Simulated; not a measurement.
## Collinear magnetic orders of NiH2O2

Wanted: the moments of NiH2O2 and the energy of each order that was tried.

Program: an electronic-structure code. Level of theory: PBEsol with U = 6 eV on Ni d; plane-wave spin-polarised DFT, collinear, default PAW files, self-consistent single point. Results are calculated unless marked as measured.

**1. Set-up**

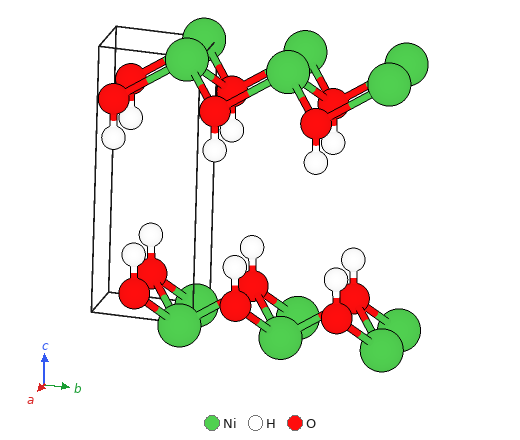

Start, viewed slightly off an axis; nickel green, hydrogen white, oxygen red. 2×3×1 cells are drawn. Some periodic images of atoms are drawn too.

**2. Order 1, typed as ferro +**

The density is converged from the given moments; the state reached depends on that start.

All moments start parallel, the simplest order.

input.yaml

```yaml
crystal:
  lattice:
    - [3.1440884611, 0.0, 0.0]
    - [1.5716577583, 2.726441558, 0.0]
    - [0.465655126, 0.2418365762, 6.6999832008]
  atoms:
    - { symbol: Ni, position: [0.112086, 0.8881685, 0.999998], spin: 2.0 }
    - { symbol: H, position: [0.757397, 0.524499, 0.2969675] }
    - { symbol: H, position: [0.471712, 0.246002, 0.702998] }
    - { symbol: O, position: [0.762651, 0.5423005, 0.152602] }
    - { symbol: O, position: [0.459677, 0.235508, 0.847434] }
magnetization:
  spin_polarized: true
kpoints:
  mp_grid: { grid: [8, 8, 4] }
hamiltonian:
  xc: pbesol
  hubbard:
    sites: [{ species: Ni, l: d, u_eff: 6.0 }]
    projectors: ortho-atomic
scf:
  occupations: { method: fermi_dirac, width: 0.02 }
checkpoint:
  write: ground.run
  compress: false
  write_wavefunctions: false
  write_every: 100000
```

Command:

```console
$ dft run input.yaml --threads 4 --pin off --max-ram 8192MiB --backend cpu --events-out ev --progress --plain --runs-dir out
```

Numbers of over 12 decimals in the logs are rounded to 6 here.

Output:

```text
Engine: dft, x86_64-unknown-linux-gnu
Pseudopotentials: kind: paw
Pseudopotential: Ni, paw, valence charge 18, recommended cutoff 420 eV (normal), Ni.paw
Pseudopotential: H, paw, valence charge 1, recommended cutoff 420 eV (normal), H.paw
Pseudopotential: O, paw, valence charge 6, recommended cutoff 420 eV (normal), O.paw
Functional definition: PBEsol
  exchange = pbesol_x
  correlation = pbesol_c
Crystal: 5 atoms, lattice volume = 57.433 Å³
Basis set: ecut = 420 eV, 1113 PW (Γ)
Bands: 22, of which v1, the nominal top of the filled ones, is band 16 counted from 1 (15 counted from 0)
Symmetry: 1 space group operations
Space group: P1 (ITA 1), of the structure as read, at distance tolerance 3.9e-5 Å
Magnetic group: BNS 1.1 (UNI 1), of the structure as read, at distance tolerance 3.9e-5 Å
k-points: 132 of 256 (time reversal used)
Non-local potential: Ni, projectors of the file, l = 0: 3, l = 1: 2, l = 2: 3, l = 3: 1
Non-local potential: H, projectors of the file, l = 0: 2, l = 1: 1
Non-local potential: O, projectors of the file, l = 0: 2, l = 1: 2, l = 2: 1
PAW form: soft (Blöchl's): semilocal exchange-correlation on the pseudo side does not see the compensation charge
PAW frozen core: Ni, regenerated for the run's functional, and the local potential with it (the file was generated under x = pbe(κ = 0.804, μ = 0.219515), c = pbe(β = 0.066725))
PAW frozen core: O, regenerated for the run's functional, and the local potential with it (the file was generated under x = pbe(κ = 0.804, μ = 0.219515), c = pbe(β = 0.066725))
PAW one-centre angular grid: Ni, 590 points (default); XC on 64 Gauss nodes
PAW one-centre angular grid: H, 110 points (default); XC on 64 Gauss nodes
PAW one-centre angular grid: O, 110 points (default); XC on 64 Gauss nodes
Initial density: superposition of atomic densities (chi_scale 0.1, normalization cell, long waves kept (reshape's long-wave potential 0.35 eV rms))
Starting moments: Σ|m| = 2 μB on 1 of 5 sites
Initial wavefunctions: pseudopotential atomic-orbital guess
Functional: x = pbesol(κ = 0.804, μ = 0.123457), c = pbesol(β = 0.046)
SCF iter   1: F=—  HF=-6964.510706 eV  |F-HF|=—  |Δ(HF+E_count)|=         —  Δρ=2.93e-1 (↑8.07e-2 ↓2.93e-1)  dr2=6.52e1  dr2_m=6.89e0  M=0.051 μB ∫|m|=0.184 μB  β_m=0.30  ethr=3.10e-3  ⟨swp⟩=6.0  Hψ=26426  notcnv=0
preconditioner: auto → none  [metal: Δε(μ)=0.016 eV  Ē_g=16.382 eV  σ=0.020 eV  W_gap=0.19  n_scr=16 (ndim 8)  ℏωp=24.0 eV  f_vac=0.250  D(μ)=1.89/eV (n_scr^D=12)  sad-step TF]
SCF iter   2: F=—  HF=-6955.566842 eV  |F-HF|=—  |Δ(HF+E_count)|=    8.94e0  Δρ=5.36e-2 (↑5.00e-2 ↓5.36e-2)  dr2=5.21e0  dr2_m=5.53e-1  M=2.000 μB ∫|m|=2.005 μB  β_m=1.00  ethr=3.10e-3  ⟨swp⟩=3.9  Hψ=16947  notcnv=0  defer=278
SCF iter   3: F=—  HF=-6954.318415 eV  |F-HF|=—  |Δ(HF+E_count)|=    1.25e0  Δρ=3.10e-2 (↑2.38e-2 ↓3.10e-2)  dr2=7.71e-1  dr2_m=3.86e-2  M=2.000 μB ∫|m|=2.035 μB  β_m=1.00  ethr=3.10e-3  ⟨swp⟩=3.0  Hψ=13085  notcnv=0  defer=301
SCF iter   4: F=—  HF=-6954.696178 eV  |F-HF|=—  |Δ(HF+E_count)|=   3.78e-1  Δρ=2.08e-2 (↑1.54e-2 ↓2.08e-2)  dr2=1.72e-1  dr2_m=2.75e-2  M=2.000 μB ∫|m|=2.039 μB  β_m=1.00  ethr=2.41e-3  ⟨swp⟩=3.0  Hψ=12036  notcnv=0  defer=430
SCF iter   5: F=—  HF=-6955.192870 eV  |F-HF|=—  |Δ(HF+E_count)|=   4.97e-1  Δρ=9.52e-3 (↑4.62e-3 ↓9.52e-3)  dr2=4.31e-2  dr2_m=9.95e-3  M=2.000 μB ∫|m|=2.036 μB  β_m=1.00  ethr=5.39e-4  ⟨swp⟩=2.5  Hψ=10641  notcnv=0  defer=467
SCF iter   6: F=—  HF=-6955.485134 eV  |F-HF|=—  |Δ(HF+E_count)|=   2.92e-1  Δρ=6.77e-3 (↑2.57e-3 ↓6.77e-3)  dr2=4.20e-2  dr2_m=3.88e-3  M=2.000 μB ∫|m|=2.032 μB  β_m=0.30  ethr=1.35e-4  ⟨swp⟩=2.5  Hψ=10706  notcnv=0  defer=463
Mixer restart at iter 6: flushing history
spin-set hold released at iteration 6 (site moments contracting): the magnetisation degrees of freedom join the quasi-Newton model from the next iteration; the mixer history was flushed
SCF iter   7: F=—  HF=-6955.647727 eV  |F-HF|=—  |Δ(HF+E_count)|=   1.63e-1  Δρ=4.82e-3 (↑2.23e-3 ↓4.82e-3)  dr2=1.04e-2  dr2_m=4.54e-3  M=2.000 μB ∫|m|=2.031 μB  β_m=0.65  ethr=1.31e-4  ⟨swp⟩=2.3  Hψ=9224  notcnv=0  defer=463
SCF iter   8: F=—  HF=-6955.870244 eV  |F-HF|=—  |Δ(HF+E_count)|=   2.23e-1  Δρ=1.02e-2 (↑4.30e-3 ↓1.02e-2)  dr2=8.45e-2  dr2_m=6.74e-3  M=2.000 μB ∫|m|=2.029 μB  β_m=0.50  ethr=3.24e-5  ⟨swp⟩=2.8  Hψ=12507  notcnv=0  defer=460
SCF iter   9: F=—  HF=-6955.849258 eV  |F-HF|=—  |Δ(HF+E_count)|=   2.10e-2  Δρ=2.35e-3 (↑2.35e-3 ↓1.45e-3)  dr2=6.95e-4  dr2_m=1.72e-3  M=2.000 μB ∫|m|=2.026 μB  β_m=0.65  ethr=3.24e-5  ⟨swp⟩=3.3  Hψ=12656  notcnv=0  defer=458
SCF iter  10: F=—  HF=-6955.850731 eV  |F-HF|=—  |Δ(HF+E_count)|=   1.47e-3  Δρ=1.80e-3 (↑7.19e-4 ↓1.80e-3)  dr2=2.60e-3  dr2_m=3.03e-4  M=2.000 μB ∫|m|=2.025 μB  β_m=0.65  ethr=2.17e-6  ⟨swp⟩=2.1  Hψ=12665  notcnv=0  defer=453
SCF iter  11: F=—  HF=-6955.850139 eV  |F-HF|=—  |Δ(HF+E_count)|=   5.92e-4  Δρ=1.39e-4 (↑1.39e-4 ↓1.37e-4)  dr2=3.89e-6  dr2_m=9.00e-6  M=2.000 μB ∫|m|=2.024 μB  β_m=0.80  ethr=2.17e-6  ⟨swp⟩=2.1  Hψ=9680  notcnv=0  defer=453
SCF iter  12: F=—  HF=-6955.850143 eV  |F-HF|=—  |Δ(HF+E_count)|=   4.01e-6  Δρ=6.50e-5 (↑3.78e-5 ↓6.50e-5)  dr2=7.65e-7  dr2_m=1.26e-6  M=2.000 μB ∫|m|=2.024 μB  β_m=0.90  ethr=1.22e-8  ⟨swp⟩=2.8  Hψ=10765  notcnv=0  defer=453
SCF iter  13: F=—  HF=-6955.850144 eV  |F-HF|=—  |Δ(HF+E_count)|=   1.58e-6  Δρ=3.56e-5 (↑3.56e-5 ↓3.46e-5)  dr2=2.38e-6  dr2_m=1.05e-7  M=2.000 μB ∫|m|=2.024 μB  β_m=0.74  ethr=2.39e-9  ⟨swp⟩=3.0  Hψ=10983  notcnv=0  defer=453
SCF iter  14: F=—  HF=-6955.850144 eV  |F-HF|=—  |Δ(HF+E_count)|=   5.17e-7  Δρ=2.03e-5 (↑1.55e-5 ↓2.03e-5)  dr2=5.18e-7  dr2_m=2.13e-8  M=2.000 μB ∫|m|=2.024 μB  β_m=0.64  ethr=2.39e-9  ⟨swp⟩=2.6  Hψ=10300  notcnv=0  defer=453
SCF iter  15: F=-6955.850144 eV  HF=-6955.850144 eV  |F-HF|=2.25e-8  |Δ(HF+E_count)|=   8.79e-8  Δρ=9.26e-6 (↑2.50e-6 ↓9.26e-6)  dr2=1.44e-8  dr2_m=1.29e-8  M=2.000 μB ∫|m|=2.024 μB  ethr=3.13e-10  ⟨swp⟩=1.3  Hψ=15076  notcnv=0
SCF 1 converged in 15 iterations: F = -6955.850144 eV  dr2 = 1.44e-8
  greatest PAW one-centre occupation: 1.002 electrons in one spin orbital (limit 2), on the Ni atom at site 0 (counted from 0), in its partial waves of l = 1
SCF converged after 15 iterations
Magnetization: 2.0000 μB (17.0000 up, 15.0000 down)
Absolute magnetization: 2.0219 μB (∫|ρ↑−ρ↓|, with the PAW one-centre terms)
Spin contamination: 0.0019 ħ² per cell (⟨S²⟩ above its minimum at these occupations)
Per-site moments (μB) at R_I (Å): [(1.716284, 0.858442), (0.00100323, 0.399139), (0.000999637, 0.399228), (0.045332, 0.399139), (0.045362, 0.399228)]
Free energy (F): -6955.850144 eV
Harris-Foulkes:  -6955.850144 eV  (|F-HF|=2.25e-8)
Internal energy: -6955.850144 eV  (E = F + TS)
E sigma→0 (E₀):  -6955.850144 eV
Fermi energy:    3.875524 eV
--- Per-component energies (eV) ---
  E_band       = -635.772120
  E_kinetic    = 649.945060
  E_local      = -8537.761180  (includes V_loc(G=0)·N_el)
  E_nonlocal   = 742.480763
  E_hartree    = 3721.006040
  E_xc         = -243.028269
  E_vxc        = -312.843020  (∫ρ·V_xc dr)
  E_hubbard    = 0.804545  (on-site DFT+U / exact-exchange correction)
  E_vhub       = -23.194999  (the Hubbard potential's part of the band-sum identity)
  E_paw        = -1902.050959  (= ΣΔE_a)
  E_vpaw       = -596.416678  (= ΣTr[D̂ρ^β])
  E_aug_tail   = 0.003140  (compensation charges beyond the density's cutoff)
  E_ewald      = -1387.517148
  E_core_change = 0.267865  (= ΣΔE_core)
  E_smearing   = -0.000000  (= −TS)
  E_closure    = 0.000000  (closes the sum)
  Σ components = -6955.850144   (vs F -6955.850144, Δ=0.00e0)
Occupation matrices written to <dir>
```

It took 11 s on 4 threads of Intel Xeon 6975P-C (Granite Rapids), shared host; peak memory 0.69 GiB.

Site moment by atom:

```csv
atom,site moment (μB)
Ni1,1.72
H2,0.00
H3,0.00
O4,0.05
O5,0.05
```

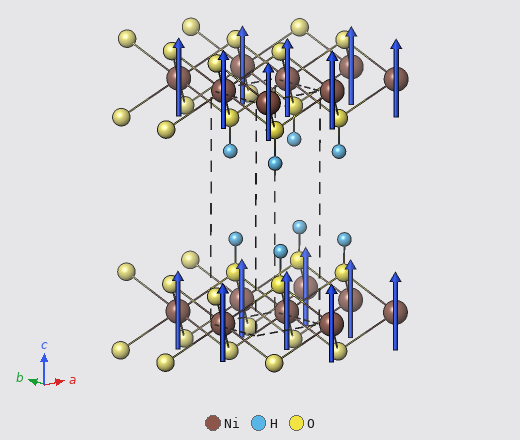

Site moment as arrows, the longest 1.72 μB. Up and down stand for the sign. Arrows give size and sign along the axis of quantisation, drawn up and down the page. 2×2×1 cells are drawn. Some periodic images of atoms are drawn too.

The run ends ferromagnetic, with moments up to 1.72 μB.

**3. Run 2 (antiferro q=(0,1/2,0) +−)**

Wavevectors q are in fractions of the reciprocal vectors of the first cell as typed.

Now an order with opposed moments, at the same cutoff and smearing.

To compare like with like, the orbital state of the lowest run so far is carried over.

The cell is doubled to 10 atoms to hold this order.

input.yaml

```yaml
crystal:
  lattice:
    - [3.1440884611, 0.0, 0.0]
    - [3.1433155166, 5.452883116, 0.0]
    - [0.465655126, 0.2418365762, 6.6999832008]
  atoms:
    - { symbol: Ni, position: [0.112086, 0.44408425, 0.999998], spin: 2.0 }
    - { symbol: Ni, position: [0.112086, 0.94408425, 0.999998], spin: -2.0 }
    - { symbol: H, position: [0.757397, 0.2622495, 0.2969675] }
    - { symbol: H, position: [0.757397, 0.7622495, 0.2969675] }
    - { symbol: H, position: [0.471712, 0.123001, 0.702998] }
    - { symbol: H, position: [0.471712, 0.623001, 0.702998] }
    - { symbol: O, position: [0.762651, 0.27115025, 0.152602] }
    - { symbol: O, position: [0.762651, 0.77115025, 0.152602] }
    - { symbol: O, position: [0.459677, 0.117754, 0.847434] }
    - { symbol: O, position: [0.459677, 0.617754, 0.847434] }
magnetization:
  spin_polarized: true
kpoints:
  mp_grid: { grid: [8, 4, 4] }
hamiltonian:
  xc: pbesol
  hubbard:
    occupation_matrices:
      a0_more:
        matrix:
          - [0.9978, 0.0, 0.0, 0.0, 0.0]
          - [0.0, 0.9978, 0.0, 0.0, -0.0004]
          - [0.0, 0.0, 0.9978, -0.0004, 0.0]
          - [0.0, 0.0, -0.0004, 0.9972, 0.0]
          - [0.0, -0.0004, 0.0, 0.0, 0.9972]
      a0_less:
        matrix:
          - [0.996, 0.001, -0.0007, -0.0005, 0.0007]
          - [0.001, 0.4532, 0.0003, 0.0007, -0.4095]
          - [-0.0007, 0.0003, 0.4533, -0.4098, 0.0005]
          - [-0.0005, 0.0007, -0.4098, 0.6879, 0.0007]
          - [0.0007, -0.4095, 0.0005, 0.0007, 0.6883]
    sites:
      - { site: 0, l: d, u_eff: 6.0, starting_ns: [{ spin: up, occupation_matrix: a0_more }, { spin: down, occupation_matrix: a0_less }] }
      - { site: 1, l: d, u_eff: 6.0, starting_ns: [{ spin: up, occupation_matrix: a0_less }, { spin: down, occupation_matrix: a0_more }] }
    projectors: ortho-atomic
scf:
  occupations: { method: fermi_dirac, width: 0.02 }
  lower_state_search: "off"
checkpoint:
  write: ground.run
  compress: false
  write_wavefunctions: false
  write_every: 100000
```

Output:

```text
[...]
Crystal: 10 atoms, lattice volume = 114.867 Å³
Basis set: ecut = 420 eV, 2245 PW (Γ)
Bands: 44, of which v1, the nominal top of the filled ones, is band 32 counted from 1 (31 counted from 0)
[... 1 set-up line as in the run before ...]
[...]
k-points: 68 of 128 (time reversal used)
[...]
Starting moments: Σ|m| = 4 μB on 2 of 10 sites
Starting magnetic order: antiferromagnet; a translation exchanges its spin sublattices: spin-degenerate at every k-point
[...]
the translation (0, 0.5, 0) carries every atom to within crystal.symmetry.tolerance of an atom of its element with the starting moment reversed, but both spin channels are solved: the dense FFT box has an odd point count along it
SCF iter   1: F=—  HF=-13925.953055 eV  |F-HF|=—  |Δ(HF+E_count)|=         —  Δρ=1.90e-1 (↑1.90e-1 ↓1.90e-1)  dr2=1.08e2  dr2_m=9.52e0  M=-0.000 μB ∫|m|=1.173 μB  β_m=0.30  ethr=3.10e-3  ⟨swp⟩=5.9  Hψ=23630  notcnv=0  defer=73
[...]
SCF iter   2: F=—  HF=-13914.603594 eV  |F-HF|=—  |Δ(HF+E_count)|=    1.13e1  Δρ=6.08e-2 (↑6.08e-2 ↓6.08e-2)  dr2=1.01e1  dr2_m=1.49e0  M=0.000 μB ∫|m|=3.771 μB  β_m=1.00  ethr=3.10e-3  ⟨swp⟩=4.0  Hψ=16006  notcnv=0  defer=686
[...]
spin=Collinear: Resta preconditioning applied to the charge; magnetization (m = ρ↑ − ρ↓) channel mixes plain (no charge-response kernel on spin).
SCF iter   3: F=—  HF=-13912.043611 eV  |F-HF|=—  |Δ(HF+E_count)|=    2.56e0  Δρ=2.70e-2 (↑2.70e-2 ↓2.70e-2)  dr2=4.49e0  dr2_m=3.25e-3  M=0.000 μB ∫|m|=3.773 μB  β_m=0.30  ethr=3.10e-3  ⟨swp⟩=2.9  Hψ=12534  notcnv=0  defer=924
[...]
SCF iter  17: F=-13911.700546 eV  HF=-13911.700546 eV  |F-HF|=1.78e-10  |Δ(HF+E_count)|=   1.15e-7  Δρ=2.38e-6 (↑2.31e-6 ↓2.38e-6)  dr2=8.25e-9  dr2_m=1.33e-9  M=0.000 μB ∫|m|=3.874 μB  ethr=3.34e-11  ⟨swp⟩=1.6  Hψ=16458  notcnv=0
SCF 1 converged in 17 iterations: F = -13911.700546 eV  dr2 = 8.25e-9
[...]
SCF converged after 17 iterations
an eigenvalue changed by more than its tolerance at an iteration that met the thresholds in force, so the SCF went on 1 time: the last check found none over its tolerance
Magnetization: 0.0000 μB (32.0000 up, 32.0000 down)
Absolute magnetization: 3.8767 μB (∫|ρ↑−ρ↓|, with the PAW one-centre terms)
[...]
Per-site moments (μB) at R_I (Å): [(1.715042, 0.858442), (-1.715047, 0.858442), (0.000342459, 0.399139), (-0.000342395, 0.399139), (-0.000206229, 0.399228), (0.00020631, 0.399228), (0.014830, 0.399139), (-0.014830, 0.399139), (-0.015094, 0.399228), (0.015094, 0.399228)]
Free energy (F): -13911.700546 eV
[...]
Internal energy: -13911.700546 eV  (E = F + TS)
E sigma→0 (E₀):  -13911.700546 eV
Fermi energy:    3.906271 eV
[...]
--- Specified on-site occupations, and those of the state reported ---
  electrons in the specified blocks: 16.5330 specified, 16.5361 found
  site 0 (l=d) ↓: largest change of an orbital's occupation 0.0020; electrons 3.2787 specified, 3.2792 found; spectral distance 0.0003
  site 1 (l=d) ↑: largest change of an orbital's occupation 0.0020; electrons 3.2787 specified, 3.2792 found; spectral distance 0.0003
[...]
Occupation matrices written to <dir>
```

Run time: 25 s. Hardware: 4 threads; peak memory 0.89 GiB.

Site moment by atom:

```csv
atom,site moment (μB)
Ni1,1.72
Ni2,-1.72
H3,0.00
H4,0.00
H5,0.00
H6,0.00
O7,0.01
O8,-0.01
O9,-0.02
O10,0.02
```

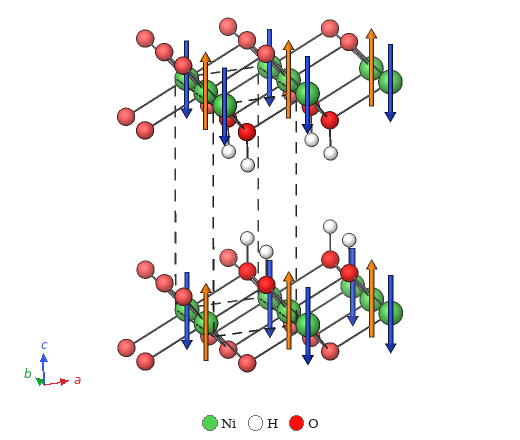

Site moment as arrows, the longest 1.72 μB. Up and down stand for the sign. Arrows give size and sign along the axis of quantisation, drawn up and down the page. The two directions have two colours. 2×1×1 cells are drawn. Some periodic images of atoms are drawn too.

The run ends antiferromagnetic, with moments up to 1.72 μB.

**4. Order 3, typed as ferro +**

The density is converged from the given moments; the state reached depends on that start.

An open shell under U can end in several orbital states, so this order is run again from the occupation matrices of the lowest run so far.

input.yaml

```yaml
crystal:
  lattice:
    - [3.1440884611, 0.0, 0.0]
    - [1.5716577583, 2.726441558, 0.0]
    - [0.465655126, 0.2418365762, 6.6999832008]
  atoms:
    - { symbol: Ni, position: [0.112086, 0.8881685, 0.999998], spin: 2.0 }
    - { symbol: H, position: [0.757397, 0.524499, 0.2969675] }
    - { symbol: H, position: [0.471712, 0.246002, 0.702998] }
    - { symbol: O, position: [0.762651, 0.5423005, 0.152602] }
    - { symbol: O, position: [0.459677, 0.235508, 0.847434] }
magnetization:
  spin_polarized: true
kpoints:
  mp_grid: { grid: [8, 8, 4] }
hamiltonian:
  xc: pbesol
  hubbard:
    occupation_matrices:
      a0_more:
        matrix:
          - [0.9978, 0.0, 0.0, 0.0, 0.0]
          - [0.0, 0.9977, 0.0, 0.0, -0.0005]
          - [0.0, 0.0, 0.9977, -0.0005, 0.0]
          - [0.0, 0.0, -0.0005, 0.9971, 0.0]
          - [0.0, -0.0005, 0.0, 0.0, 0.9971]
      a0_less:
        matrix:
          - [0.996, 0.001, -0.0013, -0.0009, 0.0007]
          - [0.001, 0.4521, 0.0003, 0.0007, -0.4096]
          - [-0.0013, 0.0003, 0.4551, -0.4098, 0.0005]
          - [-0.0009, 0.0007, -0.4098, 0.6869, 0.0007]
          - [0.0007, -0.4096, 0.0005, 0.0007, 0.6891]
    sites:
      - { site: 0, l: d, u_eff: 6.0, starting_ns: [{ spin: up, occupation_matrix: a0_more }, { spin: down, occupation_matrix: a0_less }] }
    projectors: ortho-atomic
scf:
  occupations: { method: fermi_dirac, width: 0.02 }
  lower_state_search: "off"
checkpoint:
  write: ground.run
  compress: false
  write_wavefunctions: false
  write_every: 100000
```

Output:

```text
[...]
Crystal: 5 atoms, lattice volume = 57.433 Å³
Basis set: ecut = 420 eV, 1113 PW (Γ)
Bands: 22, of which v1, the nominal top of the filled ones, is band 16 counted from 1 (15 counted from 0)
[... 1 set-up line as in the run before ...]
[...]
k-points: 132 of 256 (time reversal used)
[...]
Starting moments: Σ|m| = 2 μB on 1 of 5 sites
[...]
Free energy (F): -6955.850144 eV
[...]
Internal energy: -6955.850144 eV  (E = F + TS)
E sigma→0 (E₀):  -6955.850144 eV
Fermi energy:    3.875571 eV
[...]
--- Specified on-site occupations, and those of the state reported ---
  electrons in the specified blocks: 8.2666 specified, 8.2680 found
[...]
Occupation matrices written to <dir>
[key lines of the parts left out:]
SCF converged after 16 iterations
Magnetization: 2.0000 μB (17.0000 up, 15.0000 down)
```

It took 12 s on 4 threads; peak memory 0.69 GiB.

Site moment by atom:

```csv
atom,site moment (μB)
Ni1,1.72
H2,0.00
H3,0.00
O4,0.05
O5,0.05
```

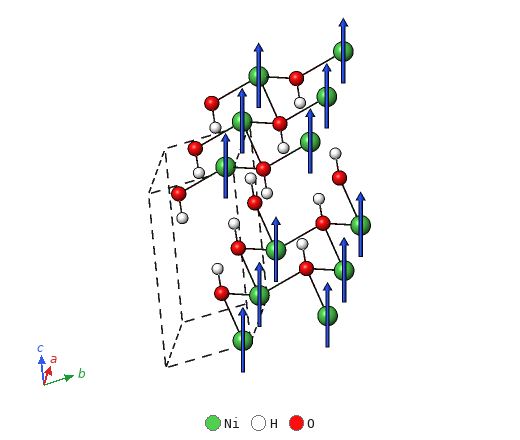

Site moment as arrows, the longest 1.72 μB. Up and down stand for the sign. Arrows give size and sign along the axis of quantisation, drawn up and down the page. 3×2×1 cells are drawn. Some periodic images of atoms are drawn too.

The run ends ferromagnetic, with moments up to 1.72 μB.

It ends on the same state as the earlier run of this order.

**5. Energies of the orders**

Lowest of the starts tried; no proof of the ground state. Ranking, by row:

```csv
typed order,final state,order kept,energy over the lowest (meV an atom),energy (meV a magnetic atom),largest moment (μB),net moment (μB a cell),atoms
"antiferro q=(0,1/2,0) +-",antiferromagnetic,yes,0,0,1.715,0,10
ferro +,ferromagnetic,yes,0.026,0.129,1.716,2,5
```

**6. What came out**

```yaml
lowest_state_found: antiferromagnetic (typed antiferro q=(0,1/2,0) +−)
largest_site_moment_in_that_state: 1.72 μB
net_moment_a_cell_in_that_state: 0 μB
next_state: ferromagnetic, 0.129 meV a magnetic atom higher
```

**Reading.** Of the runs that finished, the antiferromagnetic state from the start «antiferro q=(0,1/2,0) +−» lies lowest, with moments up to 1.72 μB, 0.13 meV a magnetic atom below the next, a ferromagnetic state. The two lowest states lie so close that the mesh, the functional or spin–orbit coupling could swap them. The moments on Ni change by no more than 1 % between the orders, so they keep their size.

To bear in mind: Only 2 distinct end states were reached, which is no proof of the ground state: further patterns and wavevectors are not in the ranking. The cell is a computed entry of a database, at its computed volume; whether it is the phase that this substance takes at low temperature was not checked, so the results belong to this structure alone. The program's own search for lower states was off in the run that this rests on.

[Logs and program files are shortened in this print: banners, set-up blocks, solver, clock and traceback lines can be left out without a mark of their own.]

[Logs are printed without paths, hosts, clocks, repeated set-up lines and the standing remarks that a program may print on its own settings, such as how far it seeks lower states.]

[Hosts, paths, dates, database ids (printed as entryN), source tags and the programs' standing remarks are cut or masked in the printed files.]

[Where a cell is said to come from a database of computed structures, the database is the Materials Project.]
